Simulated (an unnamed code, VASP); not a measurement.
# Cross-check of PbSe (Clausthalite) between VASP and the unnamed code

Aim: how closely do two programs agree when they are given the same cell, functional and k mesh?

Main program and level: unnamed code; plane waves, with VASP 6.6.1 beside it; elastic constants at LDA and relaxation of cell and atoms at r2SCAN.

### Step 1. The starting structure

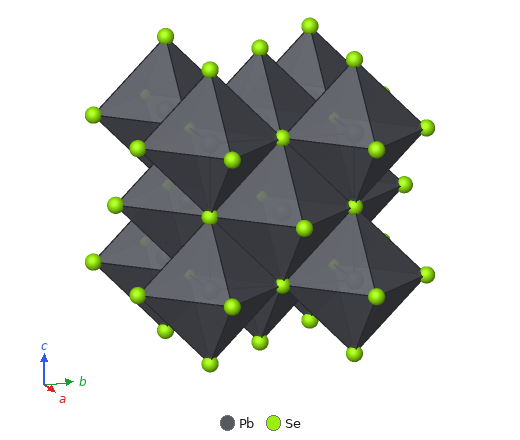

The cell as given, slightly off an axis (lead dark grey, selenium green). This picture shows the conventional cell, with its axes. Some periodic images of atoms are drawn too.

Coordinates:

```xyz
2
Lattice="0.0000 3.0206 3.0206 3.0206 0.0000 3.0206 3.0206 3.0206 0.0000" Properties=species:S:1:pos:R:3 pbc="T T T"
Pb    0.0000    0.0000    0.0000
Se    3.0206    3.0206    3.0206
```

### Step 2. VASP: elastic constants, LDA

Elastic constants are differences of stresses under small strains, so they test the stress and the mesh.

Lines of VASP's logs that name or quote its potential files are left out.

The input, INCAR:

```
SYSTEM = PbSe
PREC = Accurate
ENCUT = 700
EDIFF = 1E-08
NELM = 100
ISMEAR = 0
SIGMA = 0.03
LREAL = .FALSE.
ALGO = Normal
GGA = CA
NBANDS = 16
LORBIT = 11
LWAVE = .FALSE.
LCHARG = .FALSE.
KPAR = 4
IBRION = 6
NFREE = 2
POTIM = 0.015
ISIF = 3
NSW = 1
```

The input, POSCAR:

```
PbSe
1.0
    0.0000000000      3.0205643156      3.0205643156
    3.0205643156      0.0000000000      3.0205643156
    3.0205643156      3.0205643156      0.0000000000
Pb Se
1 1
Direct
    0.0000000000      0.0000000000      0.0000000000
    0.5000000000      0.5000000000      0.5000000000
```

The input, KPOINTS:

```
Automatic mesh
0
Gamma
8 8 8
0 0 0
```

The projector-augmented-wave data sets are Pb_d and Se (LDA family, release 64).

Started as:

```bash
mpirun -np 4 vasp_std
```

Numbers of over 12 decimals in the logs are rounded to 6 here.

The log of the run:

```text
[banner, memory and clock lines left out]
running    4 mpi-ranks, on    1 nodes
 distrk:  each k-point on    1 cores,    4 groups
 distr:  one band on    1 cores,    1 groups

 POSCAR found type information on POSCAR PbSe
 POSCAR found :  2 types and       2 ions
 LDA part: xc-table for (Slater(with rela. corr.)+CA(PZ))
 , standard interpolation
 POSCAR, INCAR and KPOINTS ok, starting setup
 FFT: planning ... GRIDC
 FFT: planning ... GRID_SOFT
 FFT: planning ... GRID
 WAVECAR not read
 entering main loop
       N       E                     dE             d eps       ncg     rms          rms(c)
DAV:   1     0.170168259331E+03    0.17017E+03   -0.11160E+04   928   0.157E+03
DAV:   2     0.293589527461E+01   -0.16723E+03   -0.16241E+03   952   0.377E+02
DAV:   3    -0.943278626939E+01   -0.12369E+02   -0.12305E+02  1256   0.998E+01
DAV:   4    -0.971407607860E+01   -0.28129E+00   -0.28119E+00  1072   0.165E+01
DAV:   5    -0.972346114306E+01   -0.93851E-02   -0.93849E-02  1384   0.300E+00    0.289E+00
DAV:   6    -0.946979715036E+01    0.25366E+00   -0.65473E-01  1392   0.608E+00    0.169E+00
DAV:   7    -0.946010973464E+01    0.96874E-02   -0.92294E-02  1184   0.158E+00    0.879E-01
DAV:   8    -0.945877954473E+01    0.13302E-02   -0.97456E-03  1232   0.105E+00    0.123E-01
DAV:   9    -0.945839231398E+01    0.38723E-03   -0.26283E-03  1400   0.457E-01    0.399E-02
DAV:  10    -0.945838761240E+01    0.47016E-05   -0.17345E-04  1208   0.824E-02    0.107E-02
DAV:  11    -0.945838890658E+01   -0.12942E-05   -0.10608E-05  1264   0.250E-02    0.453E-03
DAV:  12    -0.945838872227E+01    0.18431E-06   -0.12401E-06  1280   0.186E-02    0.152E-03
DAV:  13    -0.945838871498E+01    0.72907E-08   -0.13074E-07  1128   0.263E-03    0.522E-04
DAV:  14    -0.945838871651E+01   -0.15284E-08   -0.42326E-09   920   0.507E-04
   1 F= -.94583887E+01 E0= -.94582798E+01  d E =-.217856E-03
[... from here on, the cycles between the ionic steps are left out ...]
   2 F= -.94536417E+01 E0= -.94536104E+01  d E =-.626476E-04
   3 F= -.94517017E+01 E0= -.94516076E+01  d E =-.188205E-03
   9 F= -.94579690E+01 E0= -.94579275E+01  d E =-.829397E-04
  10 F= -.94579690E+01 E0= -.94579275E+01  d E =-.829458E-04
  11 F= -.94579690E+01 E0= -.94579275E+01  d E =-.829566E-04
  12 F= -.94579690E+01 E0= -.94579275E+01  d E =-.829458E-04
  13 F= -.94579690E+01 E0= -.94579275E+01  d E =-.829462E-04
  14 F= -.94584204E+01 E0= -.94583564E+01  d E =-.128177E-03
  15 F= -.94584204E+01 E0= -.94583564E+01  d E =-.128155E-03
  16 F= -.94584212E+01 E0= -.94583571E+01  d E =-.128186E-03
 Finite differences progress:
  Degree of freedom:   8/  8
  Displacement:        1/  2
  Total:              15/ 16
 bond charge predicted
       N       E                     dE             d eps       ncg     rms          rms(c)
DAV:   1    -0.945627918338E+01    0.21420E-02   -0.61628E-01  1896   0.297E+00    0.163E-01
DAV:   2    -0.945850103116E+01   -0.22218E-02   -0.24336E-02  2352   0.968E-01    0.455E-02
DAV:   3    -0.945843887796E+01    0.62153E-04   -0.31742E-04  2440   0.112E-01    0.285E-02
DAV:   4    -0.945842083114E+01    0.18047E-04   -0.10201E-04  2440   0.486E-02    0.867E-03
DAV:   5    -0.945842127001E+01   -0.43887E-06   -0.13298E-05  2168   0.210E-02    0.569E-03
DAV:   6    -0.945842123453E+01    0.35477E-07   -0.64451E-07  2568   0.485E-03    0.332E-03
DAV:   7    -0.945842118301E+01    0.51522E-07   -0.11539E-07  2320   0.229E-03    0.430E-04
DAV:   8    -0.945842118474E+01   -0.17294E-08   -0.27264E-08  2184   0.883E-04
  17 F= -.94584212E+01 E0= -.94583571E+01  d E =-.128148E-03
 Finite differences progress:
  Degree of freedom:   8/  8
  Displacement:        2/  2
  Total:              16/ 16
```

From OUTCAR (step 2):

```text
ion  position               nearest neighbor table
   1  0.000  0.000  0.000-   2 3.02   2 3.02   2 3.02   2 3.02   2 3.02   2 3.02
   2  0.500  0.500  0.500-   1 3.02   1 3.02   1 3.02   1 3.02   1 3.02   1 3.02

  LATTYP: Found a face centered cubic cell.
 ALAT       =     6.0411286312

 Subroutine GETGRP returns: Found 48 space group operations
 (whereof 48 operations were pure point group operations)

The static configuration has the point symmetry O_h .

 Found     29 irreducible k-points:

   k-points           NKPTS =     29   k-points in BZ     NKDIM =     29   number of bands    NBANDS=     16

   dimension x,y,z NGX =    40 NGY =   40 NGZ =   40
   dimension x,y,z NGXF=    80 NGYF=   80 NGZF=   80

   ENCUT  =  700.0 eV  51.45 Ry    7.17 a.u.   9.22  9.22  9.22*2*pi/ulx,y,z

   NELECT =      20.0000    total number of electrons

 k-points in reciprocal lattice and weights: Automatic mesh
   0.00000000  0.00000000  0.00000000       0.002
   0.12500000  0.00000000  0.00000000       0.016
   0.25000000  0.00000000  0.00000000       0.016
   0.37500000  0.00000000  0.00000000       0.016
   0.50000000  0.00000000  0.00000000       0.008
   0.12500000  0.12500000  0.00000000       0.012
   0.25000000  0.12500000  0.00000000       0.047
   0.37500000  0.12500000  0.00000000       0.047
   0.50000000  0.12500000  0.00000000       0.047
[...]
-0.37500000  0.50000000  0.12500000       0.023
  -0.25000000  0.50000000  0.25000000       0.012

 average (electrostatic) potential at core
       1 -91.9161       2 -58.8061

 E-fermi :   5.4658

 k-point     1 :       0.0000    0.0000    0.0000
  band No.  band energies     occupation
    ...
      6      -8.5450      2.00000
      7      -0.9035      2.00000
      8       3.3628      2.00000
      9       3.3633      2.00000
     10       3.3633      2.00000
     11      10.1011      0.00000
     12      10.1011      0.00000
     13      10.1032      0.00000
     14      11.8060      0.00000
     15      11.8076      0.00000
    ...

 k-point     2 :       0.1250    0.0000    0.0000
  band No.  band energies     occupation
    ...
      6      -8.4174      2.00000
      7      -1.3501      2.00000
      8       3.4079      2.00000
      9       3.4083      2.00000
     10       3.6790      2.00000
     11       8.9904      0.00000
     12       9.3876      0.00000
     13       9.3891      0.00000
     14      11.5917      0.00000
     15      12.1632      0.00000
    ...

 k-point     3 :       0.2500    0.0000    0.0000
  band No.  band energies     occupation
    ...
      6      -8.0645      2.00000
      7      -2.3161      2.00000
      8       3.5395      2.00000
      9       3.5400      2.00000
     10       4.2851      2.00000
     11       7.4664      0.00000
     12       8.2125      0.00000
     13       8.2136      0.00000
     14      11.7845      0.00000
     15      13.0488      0.00000
    ...

  Total        0.0476621      0.0431394      0.0431394      0.0000000      0.0000000     -0.0000000
  in kB        1.3854466      1.2539792      1.2539792      0.0000000      0.0000000     -0.0000000
  external PRESSURE =       1.2978017 kB  Pullay stress =       0.0000000 kB

  energy-cutoff  :      700.00
  volume of cell :       55.12
      direct lattice vectors                 reciprocal lattice vectors
     0.000000000  3.020564316  3.020564316    -0.165531983  0.165531983  0.165531983
     3.020564316  0.000000000  3.020564316     0.165531983 -0.165531983  0.165531983
     3.020564316  3.020564316  0.000000000     0.165531983  0.165531983 -0.165531983

 POSITION                                       TOTAL-FORCE (eV/Angst)
 -----------------------------------------------------------------------------------
      0.00000      0.00000      0.00000         0.003102      0.000000      0.000000
      3.00556      3.02056      3.02056        -0.003102      0.000000      0.000000
 -----------------------------------------------------------------------------------
    total drift:                               -0.000055     -0.000000     -0.000000

  FREE ENERGIE OF THE ION-ELECTRON SYSTEM (eV)
  ---------------------------------------------------
  free  energy   TOTEN  =        -9.4584211847 eV

  energy  without entropy=       -9.4582930365  energy(sigma->0) =       -9.45835711

  SYMMETRIZED ELASTIC MODULI (kBar)
 Direction    XX          YY          ZZ          XY          YZ          ZX
 --------------------------------------------------------------------------------
 XX        1477.8206     83.6047     83.6047      0.0000     -0.0000      0.0000
 YY          83.6047   1477.8206     83.6047     -0.0000      0.0000      0.0000
 ZZ          83.6047     83.6047   1477.8206     -0.0000     -0.0000      0.0000
 XY           0.0000     -0.0000     -0.0000    118.9234      0.0000      0.0000
 YZ          -0.0000      0.0000     -0.0000      0.0000    118.9234      0.0000
 ZX           0.0000      0.0000      0.0000      0.0000      0.0000    118.9234
 --------------------------------------------------------------------------------

 Eigenvectors and eigenvalues of the dynamical matrix
 ----------------------------------------------------

   1 f  =    0.008562 THz     0.053800 2PiTHz    0.285614 cm-1     0.035412 meV
             X         Y         Z           dx          dy          dz
      0.000000  0.000000  0.000000     0.000000    0.564543   -0.643004
      3.020564  3.020564  3.020564     0.000000    0.341451   -0.388906

   2 f  =    0.008562 THz     0.053800 2PiTHz    0.285614 cm-1     0.035412 meV
             X         Y         Z           dx          dy          dz
      0.000000  0.000000  0.000000    -0.855665    0.000000    0.000000
      3.020564  3.020564  3.020564    -0.517530    0.000000    0.000000

   3 f  =    0.008562 THz     0.053800 2PiTHz    0.285614 cm-1     0.035412 meV
             X         Y         Z           dx          dy          dz
      0.000000  0.000000  0.000000     0.000000    0.643004    0.564543
      3.020564  3.020564  3.020564     0.000000    0.388906    0.341451

   4 f/i=    0.941465 THz     5.915400 2PiTHz   31.403896 cm-1     3.893585 meV
             X         Y         Z           dx          dy          dz
      0.000000  0.000000  0.000000     0.000000    0.517530   -0.000000
      3.020564  3.020564  3.020564     0.000000   -0.855665   -0.000000

   5 f/i=    0.941465 THz     5.915400 2PiTHz   31.403896 cm-1     3.893585 meV
             X         Y         Z           dx          dy          dz
      0.000000  0.000000  0.000000    -0.517530    0.000000    0.000000
      3.020564  3.020564  3.020564     0.855665    0.000000    0.000000

   6 f/i=    0.941465 THz     5.915400 2PiTHz   31.403896 cm-1     3.893585 meV
             X         Y         Z           dx          dy          dz
      0.000000  0.000000  0.000000     0.000000    0.000000   -0.517530
      3.020564  3.020564  3.020564     0.000000   -0.000000    0.855665

 ELASTIC MODULI CONTR FROM IONIC RELAXATION (kBar)
 Direction    XX          YY          ZZ          XY          YZ          ZX
 --------------------------------------------------------------------------------
 XX           0.0000      0.0000      0.0000      0.0000      0.0000      0.0000
 YY           0.0000      0.0000      0.0000      0.0000      0.0000      0.0000
 ZZ           0.0000      0.0000      0.0000      0.0000      0.0000      0.0000
 XY           0.0000      0.0000      0.0000      0.0000      0.0000      0.0000
 YZ           0.0000      0.0000      0.0000      0.0000      0.0000      0.0000
 ZX           0.0000      0.0000      0.0000      0.0000      0.0000      0.0000
 --------------------------------------------------------------------------------

 TOTAL ELASTIC MODULI (kBar)
 Direction    XX          YY          ZZ          XY          YZ          ZX
 --------------------------------------------------------------------------------
 XX        1477.8206     83.6047     83.6047      0.0000     -0.0000      0.0000
 YY          83.6047   1477.8206     83.6047     -0.0000      0.0000      0.0000
 ZZ          83.6047     83.6047   1477.8206     -0.0000     -0.0000      0.0000
 XY           0.0000     -0.0000     -0.0000    118.9234      0.0000      0.0000
 YZ          -0.0000      0.0000     -0.0000      0.0000    118.9234      0.0000
 ZX           0.0000      0.0000      0.0000      0.0000      0.0000    118.9234
 --------------------------------------------------------------------------------

 total charge
# of ion       s       p       d       tot
------------------------------------------
    1        1.469   0.579   9.839  11.887
    2        1.475   2.328   0.021   3.824
--------------------------------------------------
tot          2.944   2.907   9.860  15.711

[... 3 further parts left out ...]
```

(Continued in part 2 of 2.)

[Lines on the potential files, build, host, timing and source positions are cut from VASP's logs without a mark.]

[Logs are printed without paths, hosts, clocks, repeated set-up lines and the standing remarks that a program may print on its own settings, such as how far it seeks lower states.]

[Hosts, paths, dates, database ids (printed as entryN), source tags and the programs' standing remarks are cut or masked in the printed files.]
